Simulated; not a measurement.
**CHNSi (triplet): one geometry, many settings**

What do other methods and options give for CHNSi (triplet) at this geometry, and how long do they take?

Program: an electronic-structure code, Gaussian basis. Level of theory: the settings change from run to run. These are calculated values, not measurements.

29 further runs of the same task are left out: 12 that didn't finish, 17 set aside as unsound or not needed.

## Step 1: The geometry

The geometry is a PBE0/def2-TZVP stationary point (not a proven minimum).

4 atoms, charge 0, spin multiplicity 3.

Atoms are counted from 1 here; the program's logs count them from 0.

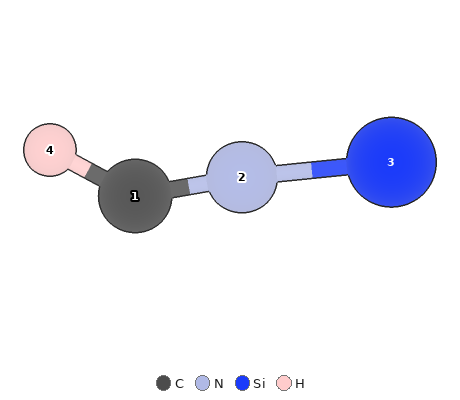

The structure; carbon dark grey, nitrogen light blue, silicon blue, hydrogen pink; atoms are numbered from 1 in the order of the file.

## Step 2: HF/def2-SVP

Contents of in.yaml:

```yaml
crystal:
  periodic: [false, false, false]
  atoms:
    - {symbol: C, position_ang: [0.000003, -0.203741, 0.797438]}
    - {symbol: N, position_ang: [-0.000006, -0.103756, -0.408858]}
    - {symbol: Si, position_ang: [0.000001, -0.087034, -2.085648]}
    - {symbol: H, position_ang: [0.000003, 0.394532, 1.697068]}
basis:
  gaussian: {orbitals: def2-SVP}
magnetization: {spin_polarized: false, initial_magnetization: 2}
hamiltonian: {xc: hf}
output: {orbitals: {seedname: orbitals}}
```

On the command line:

```sh
> dft run in.yaml --threads 1 --pin off --events-out ev --progress --plain --max-ram 2393MiB
```

The program printed:

```text
Functional definition: HF
  name "HF"
  cite "Fock, Z. Phys. 61, 126 (1930) doi:10.1007/BF01340294"
  parent pbe
  exchange = exact_x
  correlation = 0
505 factors; integrals over basis functions are off by at most 1.2e-3 eV
mean field evaluation 1: about -10380.5461 eV, gradient 2.3e1 eV
mean field evaluation 2: about -10380.5481 eV, gradient 2.3e1 eV
mean field evaluation 4: about -10382.3466 eV, gradient 3.6e0 eV
mean field evaluation 8: about -10382.6665 eV, gradient 3.0e-1 eV
mean field evaluation 16: about -10308.9763 eV, gradient 1.0e2 eV
mean field evaluation 32: about -10379.9198 eV, gradient 1.1e1 eV
mean field evaluation 64: about -10378.6737 eV, gradient 1.9e1 eV
mean field -10382.66720468 eV, -381.5559821474 hartree, gradient 2.6e-5 eV, S^2 2.000000; 0 other end points of the search recorded, 0 dependent functions left out
reference -10382.66720468 eV, -381.5559821474 hartree; 15, 13 occupied and 36, 38 virtual orbitals, 505 factors
Total energy: -10382.66720468 eV, -381.5559821474 hartree
```

Wall time 4.2 s (1 thread of Intel Xeon at 2.50GHz, shared host).

## Step 3: NEVPT2(4,7)/STO-3G

Edit in.yaml of step 2 so:

```diff
@@ -8,5 +8,7 @@
 basis:
-  gaussian: {orbitals: def2-SVP}
+  gaussian: {orbitals: STO-3G}
 magnetization: {spin_polarized: false, initial_magnetization: 2}
-hamiltonian: {xc: hf}
-output: {orbitals: {seedname: orbitals}}
+correlation: {method: sc_nevpt2, electrons: valence, active_space: {window: {electrons: 4, orbitals: 7}}}
+accuracy: high
+scf: {lower_state_search: full}
+output: {forces: true}
```

Same command.

The program printed:

```text
Functional definition: HF
  name "HF"
  cite "Fock, Z. Phys. 61, 126 (1930) doi:10.1007/BF01340294"
  parent pbe
  exchange = exact_x
  correlation = 0
348 factors; integrals over basis functions are off by at most 2.9e-9 eV
mean field evaluation 1: about -10262.1882 eV, gradient 1.2e1 eV
mean field evaluation 2: about -10262.2408 eV, gradient 1.1e1 eV
mean field evaluation 4: about -10263.1263 eV, gradient 2.3e0 eV
mean field evaluation 8: about -10263.4413 eV, gradient 4.0e-1 eV
mean field evaluation 16: about -10263.4475 eV, gradient 2.4e-8 eV
mean field evaluation 32: about -10263.2202 eV, gradient 2.0e0 eV
mean field evaluation 64: about -10128.4367 eV, gradient 8.4e1 eV
mean field evaluation 96: about -10263.4043 eV, gradient 7.7e-2 eV
mean field evaluation 128: about -10263.4044 eV, gradient 1.4e-2 eV
mean field evaluation 160: about -10263.4473 eV, gradient 1.6e-1 eV
mean field -10263.44749427 eV, -377.1747385999 hartree, gradient 2.3e-8 eV, S^2 2.000000; 10 other end points of the search recorded, 0 dependent functions left out
reference -10263.44749427 eV, -377.1747385999 hartree; 15, 13 occupied and 5, 7 virtual orbitals, 348 factors
state -10264.76083466 eV, -377.2230029691 hartree
state -10264.76083466 eV, -377.2230029691 hartree; corrected -10267.50735050 eV, -377.3239355644 hartree
state -10264.13494995 eV, -377.2000021300 hartree
state -10264.13494995 eV, -377.2000021300 hartree; corrected -10267.27649730 eV, -377.3154518657 hartree
state -10264.76083466 eV, -377.2230029691 hartree; corrected -10267.50735050 eV, -377.3239355644 hartree
the calculation of the forces begins
Total energy: -10267.50735050 eV, -377.3239355644 hartree
Atom 0 at     0.000003    -0.203741     0.797438 Å, force     0.000028    -1.408679     4.091544 eV/Å
Atom 1 at    -0.000006    -0.103756    -0.408858 Å, force    -0.000001     0.821431    -5.366691 eV/Å
Atom 2 at     0.000001    -0.087034    -2.085648 Å, force    -0.000018    -0.067669     0.898957 eV/Å
Atom 3 at     0.000003     0.394532     1.697068 Å, force    -0.000008     0.654917     0.376190 eV/Å
Dipole moment:     0.000000     0.101026     0.036032 e Å
```

Wall time 9.5 s (1 thread of Intel Xeon at 2.50GHz, shared host).

From the report: 441 determinants; active occupations 1.91, 0.99, 0.98, 0.10, 0.02, 0.00, 0.00.

## Step 4: CISD/cc-pVDZ

Contents of in.yaml:

```yaml
crystal:
  periodic: [false, false, false]
  atoms:
    - {symbol: C, position_ang: [0.000003, -0.203741, 0.797438]}
    - {symbol: N, position_ang: [-0.000006, -0.103756, -0.408858]}
    - {symbol: Si, position_ang: [0.000001, -0.087034, -2.085648]}
    - {symbol: H, position_ang: [0.000003, 0.394532, 1.697068]}
basis:
  gaussian: {orbitals: cc-pVDZ}
magnetization: {spin_polarized: false, initial_magnetization: 2}
hamiltonian: {pseudopotentials: {relativity: none}}
correlation: {active_space: {ras: {orbitals: [6, 2, 36], electrons: 14, max_holes: 2, max_particles: 2}, fixed_orbitals: true}}
output: {forces: true}
```

Same command.

The program printed:

```text
Functional definition: HF
  name "HF"
  cite "Fock, Z. Phys. 61, 126 (1930) doi:10.1007/BF01340294"
  parent pbe
  exchange = exact_x
  correlation = 0
498 factors; integrals over basis functions are off by at most 1.2e-3 eV
mean field evaluation 1: about -10385.2491 eV, gradient 2.2e1 eV
mean field evaluation 2: about -10385.2529 eV, gradient 2.2e1 eV
mean field evaluation 4: about -10386.9824 eV, gradient 3.3e0 eV
mean field evaluation 8: about -10387.2688 eV, gradient 3.6e-1 eV
mean field evaluation 16: about -10387.1163 eV, gradient 1.2e0 eV
mean field evaluation 32: about -10385.2146 eV, gradient 5.2e0 eV
mean field -10387.26995317 eV, -381.7251300346 hartree, gradient 8.0e-6 eV, S^2 2.000000; 6 other end points of the search recorded, 0 dependent functions left out
reference -10387.26995317 eV, -381.7251300346 hartree; 15, 13 occupied and 36, 38 virtual orbitals, 498 factors
state -10396.34612078 eV, -382.0586730423 hartree
the calculation of the forces begins
Total energy: -10396.34612078 eV, -382.0586730423 hartree
Atom 0 at     0.000003    -0.203741     0.797438 Å, force    -0.000003    -0.847038     0.642105 eV/Å
Atom 1 at    -0.000006    -0.103756    -0.408858 Å, force     0.000020     0.346976     0.084213 eV/Å
Atom 2 at     0.000001    -0.087034    -2.085648 Å, force    -0.000011     0.005101    -0.909814 eV/Å
Atom 3 at     0.000003     0.394532     1.697068 Å, force    -0.000006     0.494961     0.183497 eV/Å
Dipole moment:     0.000001     0.129196     0.330341 e Å
```

Run time: 36 s. Hardware: 1 thread of Intel Xeon at 2.50GHz, shared host; peak memory 0.25 GiB.

From the report: 403,696 determinants.

## Step 5: MRCISD+Q(relaxed)(8,7)/STO-3G

Contents of in.yaml:

```yaml
crystal:
  periodic: [false, false, false]
  atoms:
    - {symbol: C, position_ang: [0.000003, -0.203741, 0.797438]}
    - {symbol: N, position_ang: [-0.000006, -0.103756, -0.408858]}
    - {symbol: Si, position_ang: [0.000001, -0.087034, -2.085648]}
    - {symbol: H, position_ang: [0.000003, 0.394532, 1.697068]}
basis:
  gaussian: {orbitals: STO-3G}
magnetization: {spin_polarized: false, initial_magnetization: 2}
correlation: {method: fic_mrcisd_q_relaxed, electrons: valence, active_space: {window: {electrons: 8, orbitals: 7}, states: [{multiplicity: 3, weights: [1, 0.5, 1]}], root: 2}}
accuracy: high
scf: {lower_state_search: light}
```

Launched as before.

The program printed:

```text
Functional definition: HF
  name "HF"
  cite "Fock, Z. Phys. 61, 126 (1930) doi:10.1007/BF01340294"
  parent pbe
  exchange = exact_x
  correlation = 0
348 factors; integrals over basis functions are off by at most 2.9e-9 eV
mean field evaluation 1: about -10262.1882 eV, gradient 1.2e1 eV
mean field evaluation 2: about -10262.2408 eV, gradient 1.1e1 eV
mean field evaluation 4: about -10263.1263 eV, gradient 2.3e0 eV
mean field evaluation 8: about -10263.4413 eV, gradient 4.0e-1 eV
mean field evaluation 16: about -10263.4475 eV, gradient 2.4e-8 eV
mean field evaluation 32: about -10263.2202 eV, gradient 2.0e0 eV
mean field -10263.44749427 eV, -377.1747385999 hartree, gradient 2.3e-8 eV, S^2 2.000000; 4 other end points of the search recorded, 0 dependent functions left out
reference -10263.44749427 eV, -377.1747385999 hartree; 15, 13 occupied and 5, 7 virtual orbitals, 348 factors
state -10266.05015903 eV, -377.2703847657 hartree
state -10263.87890310 eV, -377.1905925821 hartree
state -10263.05865613 eV, -377.1604490616 hartree
contracted CI cycle   1: correlation 0.00000000 eV, 0.0000000000 hartree, residual 1.17e1 eV
contracted CI cycle   2: correlation -2.34832344 eV, -0.0862992947 hartree, residual 2.40e0 eV
contracted CI cycle   3: correlation -2.47447614 eV, -0.0909353207 hartree, residual 1.06e0 eV
contracted CI cycle   4: correlation -2.49472833 eV, -0.0916795751 hartree, residual 3.60e-1 eV
contracted CI cycle   5: correlation -2.49790321 eV, -0.0917962497 hartree, residual 1.60e-1 eV
contracted CI cycle   6: correlation -2.49846055 eV, -0.0918167318 hartree, residual 8.50e-2 eV
contracted CI cycle   7: correlation -2.49866344 eV, -0.0918241879 hartree, residual 4.19e-2 eV
contracted CI cycle   8: correlation -2.49870934 eV, -0.0918258744 hartree, residual 2.10e-2 eV
contracted CI cycle   9: correlation -2.49872066 eV, -0.0918262904 hartree, residual 9.10e-3 eV
contracted CI cycle  10: correlation -2.49872268 eV, -0.0918263646 hartree, residual 4.01e-3 eV
contracted CI cycle  11: correlation -2.49872309 eV, -0.0918263797 hartree, residual 1.66e-3 eV
contracted CI cycle  12: correlation -2.49872316 eV, -0.0918263824 hartree, residual 7.29e-4 eV
contracted CI cycle  13: correlation -2.49872317 eV, -0.0918263829 hartree, residual 3.31e-4 eV
contracted CI cycle  14: correlation -2.49872318 eV, -0.0918263830 hartree, residual 1.43e-4 eV
contracted CI cycle  15: correlation -2.49872318 eV, -0.0918263830 hartree, residual 6.86e-5 eV
contracted CI cycle  16: correlation -2.49872318 eV, -0.0918263830 hartree, residual 3.44e-5 eV
contracted CI cycle  17: correlation -2.49872318 eV, -0.0918263830 hartree, residual 1.71e-5 eV
state -10266.05015903 eV, -377.2703847657 hartree; corrected -10268.68063991 eV, -377.3670531549 hartree
contracted CI cycle   1: correlation 0.00000000 eV, 0.0000000000 hartree, residual 1.13e1 eV
contracted CI cycle   2: correlation -2.15308032 eV, -0.0791242423 hartree, residual 2.30e0 eV
contracted CI cycle   3: correlation -2.27238980 eV, -0.0835087850 hartree, residual 7.49e-1 eV
contracted CI cycle   4: correlation -2.28352885 eV, -0.0839181373 hartree, residual 3.00e-1 eV
contracted CI cycle   5: correlation -2.28545506 eV, -0.0839889245 hartree, residual 9.99e-2 eV
contracted CI cycle   6: correlation -2.28571915 eV, -0.0839986293 hartree, residual 3.66e-2 eV
contracted CI cycle   7: correlation -2.28575515 eV, -0.0839999523 hartree, residual 1.49e-2 eV
contracted CI cycle   8: correlation -2.28576027 eV, -0.0840001404 hartree, residual 8.11e-3 eV
contracted CI cycle   9: correlation -2.28576208 eV, -0.0840002070 hartree, residual 3.97e-3 eV
contracted CI cycle  10: correlation -2.28576255 eV, -0.0840002244 hartree, residual 2.40e-3 eV
contracted CI cycle  11: correlation -2.28576276 eV, -0.0840002319 hartree, residual 1.33e-3 eV
contracted CI cycle  12: correlation -2.28576281 eV, -0.0840002340 hartree, residual 6.30e-4 eV
contracted CI cycle  13: correlation -2.28576282 eV, -0.0840002344 hartree, residual 2.96e-4 eV
contracted CI cycle  14: correlation -2.28576283 eV, -0.0840002345 hartree, residual 1.36e-4 eV
contracted CI cycle  15: correlation -2.28576283 eV, -0.0840002345 hartree, residual 5.88e-5 eV
contracted CI cycle  16: correlation -2.28576283 eV, -0.0840002345 hartree, residual 2.72e-5 eV
state -10263.87890310 eV, -377.1905925821 hartree; corrected -10266.27916136 eV, -377.2788004461 hartree
contracted CI cycle   1: correlation -0.00000000 eV, -0.0000000000 hartree, residual 1.12e1 eV
contracted CI cycle   2: correlation -2.16124985 eV, -0.0794244671 hartree, residual 2.30e0 eV
contracted CI cycle   3: correlation -2.28666766 eV, -0.0840334866 hartree, residual 1.01e0 eV
contracted CI cycle   4: correlation -2.30947649 eV, -0.0848716956 hartree, residual 4.94e-1 eV
contracted CI cycle   5: correlation -2.34919793 eV, -0.0863314317 hartree, residual 1.67e0 eV
contracted CI cycle   6: correlation -2.27677834 eV, -0.0836700607 hartree, residual 9.61e-1 eV
contracted CI cycle   7: correlation -2.29296065 eV, -0.0842647495 hartree, residual 3.29e-1 eV
contracted CI cycle   8: correlation -2.29578221 eV, -0.0843684400 hartree, residual 1.73e-1 eV
contracted CI cycle   9: correlation -2.29690736 eV, -0.0844097885 hartree, residual 1.08e-1 eV
contracted CI cycle  10: correlation -2.29729525 eV, -0.0844240433 hartree, residual 6.87e-2 eV
contracted CI cycle  11: correlation -2.29744809 eV, -0.0844296599 hartree, residual 5.13e-2 eV
contracted CI cycle  12: correlation -2.29761930 eV, -0.0844359520 hartree, residual 7.03e-2 eV
contracted CI cycle  13: correlation -2.29720401 eV, -0.0844206903 hartree, residual 1.08e-1 eV
contracted CI cycle  14: correlation -2.29738489 eV, -0.0844273377 hartree, residual 3.27e-2 eV
contracted CI cycle  15: correlation -2.29741764 eV, -0.0844285409 hartree, residual 1.69e-2 eV
contracted CI cycle  16: correlation -2.29742534 eV, -0.0844288239 hartree, residual 9.85e-3 eV
contracted CI cycle  17: correlation -2.29742852 eV, -0.0844289407 hartree, residual 5.30e-3 eV
contracted CI cycle  18: correlation -2.29742947 eV, -0.0844289759 hartree, residual 2.80e-3 eV
contracted CI cycle  19: correlation -2.29743029 eV, -0.0844290058 hartree, residual 5.86e-3 eV
contracted CI cycle  20: correlation -2.29742686 eV, -0.0844288800 hartree, residual 1.49e-2 eV
contracted CI cycle  21: correlation -2.29742910 eV, -0.0844289623 hartree, residual 2.75e-3 eV
contracted CI cycle  22: correlation -2.29742937 eV, -0.0844289720 hartree, residual 1.57e-3 eV
contracted CI cycle  23: correlation -2.29742947 eV, -0.0844289757 hartree, residual 1.13e-3 eV
contracted CI cycle  24: correlation -2.29742951 eV, -0.0844289772 hartree, residual 7.04e-4 eV
contracted CI cycle  25: correlation -2.29742952 eV, -0.0844289778 hartree, residual 4.41e-4 eV
contracted CI cycle  26: correlation -2.29742953 eV, -0.0844289780 hartree, residual 2.82e-4 eV
contracted CI cycle  27: correlation -2.29742954 eV, -0.0844289784 hartree, residual 9.06e-4 eV
contracted CI cycle  28: correlation -2.29742953 eV, -0.0844289778 hartree, residual 3.22e-4 eV
contracted CI cycle  29: correlation -2.29742953 eV, -0.0844289779 hartree, residual 1.25e-4 eV
contracted CI cycle  30: correlation -2.29742953 eV, -0.0844289779 hartree, residual 5.15e-5 eV
contracted CI cycle  31: correlation -2.29742953 eV, -0.0844289779 hartree, residual 2.56e-5 eV
contracted CI cycle  32: correlation -2.29742953 eV, -0.0844289779 hartree, residual 1.26e-5 eV
contracted CI cycle  33: correlation -2.29742953 eV, -0.0844289779 hartree, residual 1.64e-5 eV
contracted CI cycle  34: correlation -2.29742953 eV, -0.0844289779 hartree, residual 3.56e-5 eV
contracted CI cycle  35: correlation -2.29742953 eV, -0.0844289779 hartree, residual 7.88e-6 eV
state -10263.05865613 eV, -377.1604490616 hartree; corrected -10265.47332378 eV, -377.2491864611 hartree
Total energy: -10265.47332378 eV, -377.2491864611 hartree
```

Run time: 18 s. Hardware: 1 thread of Intel Xeon at 2.50GHz, shared host.

From the report: 1,225 determinants; active occupations (of the averaged states) 1.97, 1.93, 1.92, 0.80, 0.65, 0.49, 0.25.

## Step 6: The runs in one table

```tsv
level	correlated	functions	energy (eV)	time
HF/def2-SVP		51	-10382.6672	4.2 s
NEVPT2(4,7)/STO-3G	valence	20	-10267.5074	9.5 s
CISD/cc-pVDZ	valence	51	-10396.3461	36 s
MRCISD+Q(relaxed)(8,7)/STO-3G (excited root 2 of an average)	valence	20	-10265.4733	18 s
```

## Step 7: Summary of results

| quantity | value |
| --- | --- |
| runs | 4 |
| quickest | HF/def2-SVP, 4.2 s |
| slowest | CISD/cc-pVDZ, 36 s |

In words: Total energies in different bases, with other cores or another treatment of relativity can't be set against each other. CISD/cc-pVDZ took 9 times as long as HF/def2-SVP; the jobs differ in more than the method.
